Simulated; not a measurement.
# C: one atom moved over a plane, part 2 of 2

The task, for C: map the energy of atom 1 (C) over a plane.

DFT PBE, scalar-relativistic, plane waves, PAW. The steps go on from the part before.

### 7 Point p = -0.225, q = 0.000

Input file input.yaml:

```yaml
crystal:
  lattice:
    - [0.0, 1.7834, 1.7834]
    - [1.7834, 0.0, 1.7834]
    - [1.7834, 1.7834, 0.0]
  atoms:
    - { symbol: C, position: [0.436918246, 0.563081754, 0.436918246] }
    - { symbol: C, position: [0.75, 0.75, 0.75] }
basis:
  ecutwfc: 420
kpoints:
  mp_grid: { grid: [12, 12, 12] }
hamiltonian:
  xc: pbe
scf:
  occupations: { method: gaussian, width: 0.05 }
output:
  forces: true
  stress: true
  eigenvalues: true
```

On the command line:

```bash
dft run input.yaml --threads 1 --pin off --max-ram 2560MiB --backend cpu --events-out ev --progress --plain --runs-dir out
```

The log of the run:

```text
Warning: RAYON_NUM_THREADS=1 ignored (pool sized by the plan → 1); use --threads N
Engine: dft, x86_64-unknown-linux-gnu
Pseudopotentials: kind: paw
Pseudopotential: C, paw, valence charge 4, recommended cutoff 420 eV (normal), C.paw
Functional definition: PBE
  parameter kappa = 0.804
  parameter beta = 0.06672455060314922
  exchange = pbe_x(kappa = kappa, mu = beta*pi^2/3)
  correlation = pbe_c(beta = beta)
Crystal: 2 atoms, lattice volume = 11.344 Å³
Basis set: ecut = 420 eV, 229 PW (Γ), exchange–correlation on 36×36×36 points (8 copies of the dense FFT grid, shifted against one another)
Bands: 8, of which v1, the nominal top of the filled ones, is band 4 counted from 1 (3 counted from 0)
Symmetry: 8 space group operations
Space group: Imma (ITA 74), of the structure as read, at distance tolerance 2.2e-5 Å
k-points: 280 of 1728
Non-local potential: C, projectors of the file, l = 0: 2, l = 1: 2, l = 2: 1
PAW form: soft (Blöchl's): semilocal exchange-correlation on the pseudo side does not see the compensation charge
PAW one-centre angular grid: C, 110 points (default); XC on 64 Gauss nodes
Initial density: superposition of atomic densities (neutral atoms: chi_scale 0, normalization atom), corrected by the library's trained network
Initial wavefunctions: pseudopotential atomic-orbital guess
Functional: x = pbe(κ = 0.804, μ = 0.2195149727645171), c = pbe(β = 0.06672455060314922)
SCF iter   1: F=—  HF=-500.731237 eV  |F-HF|=—  |Δ(HF+E_count)|=         —  Δρ=3.79e-3  dr2=7.54e-4  ethr=1.77e-3  ⟨swp⟩=4.6  Hψ=14463  notcnv=0
preconditioner: auto → none  [insulator: Δε(μ)=0.460 eV  Ē_g=19.680 eV  σ=0.050 eV  W_gap=1.00  n_scr=0 (ndim 8)  ℏωp=31.2 eV  f_vac=0.000  D(μ)=0.00/eV (n_scr^D=0)  ε∞_Penn≈3.5]
SCF iter   2: F=—  HF=-500.731393 eV  |F-HF|=—  |Δ(HF+E_count)|=   1.57e-4  Δρ=1.85e-3  dr2=1.60e-4  ethr=9.42e-6  ⟨swp⟩=1.8  Hψ=4942  notcnv=0
SCF iter   3: F=—  HF=-500.731499 eV  |F-HF|=—  |Δ(HF+E_count)|=   1.06e-4  Δρ=1.88e-4  dr2=1.81e-6  ethr=2.00e-6  ⟨swp⟩=2.9  Hψ=3582  notcnv=0
SCF iter   4: F=—  HF=-500.731500 eV  |F-HF|=—  |Δ(HF+E_count)|=   7.50e-7  Δρ=3.94e-5  dr2=4.35e-8  ethr=2.26e-8  ⟨swp⟩=2.6  Hψ=3364  notcnv=0
iter 5 did not close the SCF: its close was put off for the readings that it lacked (scf_convergence_deferred on its scf_iter line)
SCF iter   5: F=-500.731500 eV  HF=-500.731500 eV  |F-HF|=2.59e-9  |Δ(HF+E_count)|=   1.11e-7  Δρ=6.15e-6  dr2=9.98e-10  ethr=5.44e-10  ⟨swp⟩=2.4  Hψ=3441  notcnv=0
SCF iter   6: F=-500.731500 eV  HF=-500.731500 eV  |F-HF|=1.19e-11  |Δ(HF+E_count)|=   2.71e-9  Δρ=4.14e-7  dr2=6.03e-12  ethr=1.25e-11  ⟨swp⟩=1.5  Hψ=6772  notcnv=0
SCF 1 converged in 6 iterations: F = -500.731500 eV  dr2 = 6.03e-12
SCF converged after 6 iterations
Free energy (F): -500.731500 eV
Harris-Foulkes:  -500.731500 eV  (|F-HF|=1.19e-11)
Internal energy: -500.731500 eV  (E = F + TS)
E sigma→0 (E₀):  -500.731500 eV
Fermi energy:    16.373144 eV
--- Per-component energies (eV) ---
  E_band       = 34.082209
  E_kinetic    = 185.564650
  E_local      = -125.673558  (includes V_loc(G=0)·N_el)
  E_nonlocal   = 54.026999
  E_hartree    = 27.353395
  E_xc         = -97.514135
  E_vxc        = -121.051864  (∫ρ·V_xc dr)
  E_paw        = -198.586307  (= ΣΔE_a)
  E_vpaw       = -13.490810  (= ΣTr[D̂ρ^β])
  E_aug_tail   = 0.000013  (compensation charges beyond the density's cutoff)
  E_ewald      = -345.902557
  E_smearing   = -0.000000  (= −TS)
  E_closure    = -0.000000  (closes the sum)
  Σ components = -500.731500   (vs F -500.731500, Δ=0.00e0)
--- Forces (eV/Å), atoms counted from 1 ---
  atom   1  C      0.00000000     7.35955278     0.00000000
  atom   2  C      0.00000000    -7.35955278     0.00000000
  max |Σ_I F_I| component: 8.88e-16 eV/Å
--- Stress (GPa, compression-positive) ---
       21.862893      -0.000000      -8.814151
        0.000000      12.492345       0.000000
       -8.814151       0.000000      21.862893
  P = ⅓ Tr σ = 18.7394 GPa (187.394 kbar)
--- Band table (eV; the first three rows and the last of 280) ---
  k-point 0: bands = ["-8.2561", "9.8923", "14.0003", "16.1509", "16.7121", "18.0464", "22.2477", "26.3937"]
  k-point 1: bands = ["-8.0666", "9.3162", "13.3398", "15.1954", "17.6802", "18.4421", "22.7961", "26.6265"]
  k-point 2: bands = ["-7.5003", "7.7443", "12.0571", "14.1565", "18.6804", "19.2981", "23.9153", "27.3151"]
  k-point 279: bands = ["-0.3184", "1.3564", "5.5821", "7.7373", "17.0945", "19.1589", "28.4484", "32.7469"]
```

It took 1.7 s on 1 thread of Intel Xeon Platinum 8488C (Sapphire Rapids), shared host; peak memory 0.32 GiB.

### 8 Point p = -0.225, q = -0.225

input.yaml, as its differences from that of step 7:

```diff
@@ -6,3 +6,3 @@
   atoms:
-    - { symbol: C, position: [0.436918246, 0.563081754, 0.436918246] }
+    - { symbol: C, position: [0.3738364921, 0.5, 0.5] }
     - { symbol: C, position: [0.75, 0.75, 0.75] }
```

On the command line:

```bash
dft run input.yaml --threads 1 --pin off --max-ram 2560MiB --backend cpu --events-out ev --progress --plain --runs-dir out
```

The log of the run:

```text
Warning: RAYON_NUM_THREADS=1 ignored (pool sized by the plan → 1); use --threads N
[... 8 set-up lines as earlier in the session ...]
Crystal: 2 atoms, lattice volume = 11.344 Å³
Basis set: ecut = 420 eV, 229 PW (Γ), exchange–correlation on 36×36×36 points (8 copies of the dense FFT grid, shifted against one another)
Bands: 8, of which v1, the nominal top of the filled ones, is band 4 counted from 1 (3 counted from 0)
[... 2 set-up lines as earlier in the session ...]
k-points: 476 of 1728
[... 6 set-up lines as earlier in the session ...]
SCF iter   1: F=—  HF=-499.852038 eV  |F-HF|=—  |Δ(HF+E_count)|=         —  Δρ=5.46e-3  dr2=1.35e-3  ethr=1.77e-3  ⟨swp⟩=4.5  Hψ=24646  notcnv=0
preconditioner: auto → none  [metal: Δε(μ)=0.017 eV  Ē_g=19.674 eV  σ=0.050 eV  W_gap=0.19  n_scr=0 (ndim 8)  ℏωp=31.2 eV  f_vac=0.000  D(μ)=0.14/eV (n_scr^D=0)]
SCF iter   2: F=—  HF=-499.852868 eV  |F-HF|=—  |Δ(HF+E_count)|=   8.30e-4  Δρ=2.69e-3  dr2=2.82e-4  ethr=1.68e-5  ⟨swp⟩=1.2  Hψ=7817  notcnv=0
SCF iter   3: F=—  HF=-499.853215 eV  |F-HF|=—  |Δ(HF+E_count)|=   3.47e-4  Δρ=2.72e-4  dr2=3.48e-6  ethr=3.53e-6  ⟨swp⟩=2.2  Hψ=5773  notcnv=0
SCF iter   4: F=—  HF=-499.853216 eV  |F-HF|=—  |Δ(HF+E_count)|=   4.85e-7  Δρ=5.47e-5  dr2=9.90e-8  ethr=4.35e-8  ⟨swp⟩=2.6  Hψ=5867  notcnv=0
iter 5 did not close the SCF: its close was put off for the readings that it lacked (scf_convergence_deferred on its scf_iter line)
SCF iter   5: F=-499.853216 eV  HF=-499.853216 eV  |F-HF|=7.24e-9  |Δ(HF+E_count)|=   1.60e-7  Δρ=1.16e-5  dr2=4.11e-9  ethr=1.24e-9  ⟨swp⟩=2.1  Hψ=5710  notcnv=0
SCF iter   6: F=-499.853216 eV  HF=-499.853216 eV  |F-HF|=8.83e-11  |Δ(HF+E_count)|=   7.57e-9  Δρ=1.52e-6  dr2=6.80e-11  ethr=5.14e-11  ⟨swp⟩=1.3  Hψ=11795  notcnv=0
SCF 1 converged in 6 iterations: F = -499.853216 eV  dr2 = 6.80e-11
SCF converged after 6 iterations
Free energy (F): -499.853216 eV
Harris-Foulkes:  -499.853216 eV  (|F-HF|=8.83e-11)
Internal energy: -499.853029 eV  (E = F + TS)
E sigma→0 (E₀):  -499.853122 eV
Entropy (-TS):   -0.000187 eV (-0.093 meV/atom)
Fermi energy:    15.372575 eV
--- Per-component energies (eV) ---
  E_band       = 33.376428
  E_kinetic    = 186.756570
  E_local      = -129.679612  (includes V_loc(G=0)·N_el)
  E_nonlocal   = 54.889118
  E_hartree    = 28.163560
  E_xc         = -97.655226
  E_vxc        = -121.217638  (∫ρ·V_xc dr)
  E_paw        = -198.764060  (= ΣΔE_a)
  E_vpaw       = -13.699177  (= ΣTr[D̂ρ^β])
  E_aug_tail   = 0.000017  (compensation charges beyond the density's cutoff)
  E_ewald      = -343.563397
  E_smearing   = -0.000187  (= −TS)
  E_closure    = -0.000000  (closes the sum)
  Σ components = -499.853216   (vs F -499.853216, Δ=0.00e0)
--- Forces (eV/Å), atoms counted from 1 ---
  atom   1  C     -6.20064103     7.18065451     7.18065451
  atom   2  C      6.20064103    -7.18065451    -7.18065451
  max |Σ_I F_I| component: 8.88e-16 eV/Å
--- Stress (GPa, compression-positive) ---
       43.551136      -8.339765      -8.339765
       -8.339768      35.850869      39.390162
       -8.339768      39.390162      35.850869
  P = ⅓ Tr σ = 38.4176 GPa (384.176 kbar)
--- Band table (eV; the first three rows and the last of 476) ---
  k-point 0: bands = ["-8.3492", "8.8910", "14.0493", "15.0912", "17.5500", "18.3142", "23.0895", "26.5205"]
  k-point 1: bands = ["-8.1606", "8.5987", "12.8828", "15.2076", "17.2483", "18.9277", "23.8381", "26.6218"]
  k-point 2: bands = ["-7.5980", "7.6571", "10.9303", "14.8484", "17.2550", "19.6615", "25.4319", "26.9379"]
  k-point 475: bands = ["-3.2245", "1.0842", "7.8633", "12.2033", "17.6477", "21.0392", "25.0189", "26.6247"]
```

Run time: 3.6 s. Hardware: 1 thread of Intel Xeon Platinum 8488C (Sapphire Rapids), shared host; peak memory 0.35 GiB.

### 9 All points together

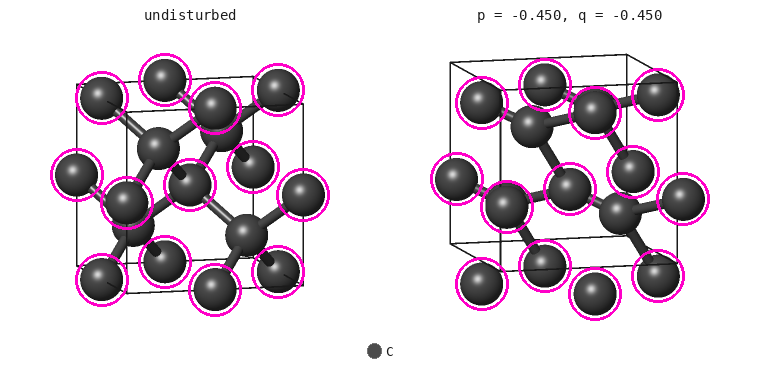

The undisturbed cell and the costliest point of the scan, at one scale, with neighbouring cells. Atom 1 and its images are ringed.

Energy above the undisturbed cell in eV/cell; points alike by symmetry are filled in, and a dash was not computed:

| p \ q | -0.450 | -0.225 | 0.000 | 0.225 | 0.450 |
| --- | --- | --- | --- | --- | --- |
| -0.450 | 6.033 | 3.713 | 2.872 | 3.713 | 6.033 |
| -0.225 | 3.713 | 1.762 | 0.884 | 1.762 | 3.713 |
| 0.000 | 2.872 | 0.884 | 0.000 | 0.884 | 2.872 |
| 0.225 | 3.713 | 1.762 | 0.884 | 1.762 | 3.713 |
| 0.450 | 6.033 | 3.713 | 2.872 | 3.713 | 6.033 |

Pressure in GPa:

```
 p \ q  -0.450  -0.225  0.000  0.225  0.450
-0.450   153.2    87.6   61.6   87.6  153.2
-0.225    87.6    38.4   18.7   38.4   87.6
 0.000    61.6    18.7    1.8   18.7   61.6
 0.225    87.6    38.4   18.7   38.4   87.6
 0.450   153.2    87.6   61.6   87.6  153.2
```

Gap on the mesh in eV:

```csv
p \ q,-0.450,-0.225,0.000,0.225,0.450
-0.450,0.00,0.00,0.00,0.00,0.00
-0.225,0.00,0.00,0.45,0.00,0.00
0.000,0.00,0.45,4.16,0.45,0.00
0.225,0.00,0.00,0.45,0.00,0.00
0.450,0.00,0.00,0.00,0.00,0.00
```

Where the gap reads zero, the mesh chosen for the insulator is on the coarse side.

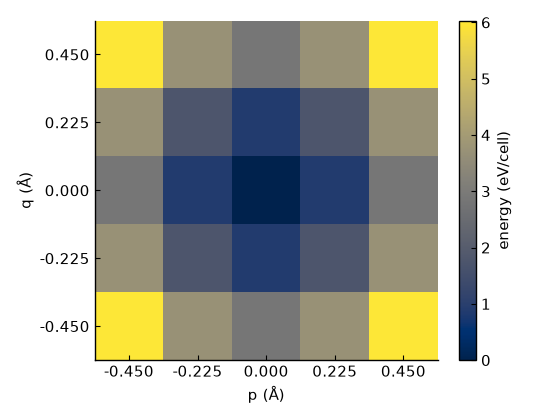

The energy map; blank cells were not computed.

### 10 Outcome

The summary covers parts 1 to 2.

| quantity | value |
| --- | --- |
| highest point | 6.033 eV/cell at (p, q) = (-0.450, -0.450) |
| lowest point away from the origin | 0.884 eV/cell at (-0.225, 0.000) |

No computed point lies below the origin. Read as harmonic, the points at ±0.225 Å give force constants of 34.93 eV/Å² along p and 34.93 eV/Å² along q, so the site is nearly isotropic in this plane. The gap on the mesh runs from 0.00 to 4.16 eV over the map. Where forces pass 15 eV/Å atoms stand far too close, the PAW spheres overlap strongly and those numbers are rough.

The gaps are Kohn-Sham values of a semilocal functional, not quasiparticle or optical gaps. Such gaps usually fall short of the measured ones.
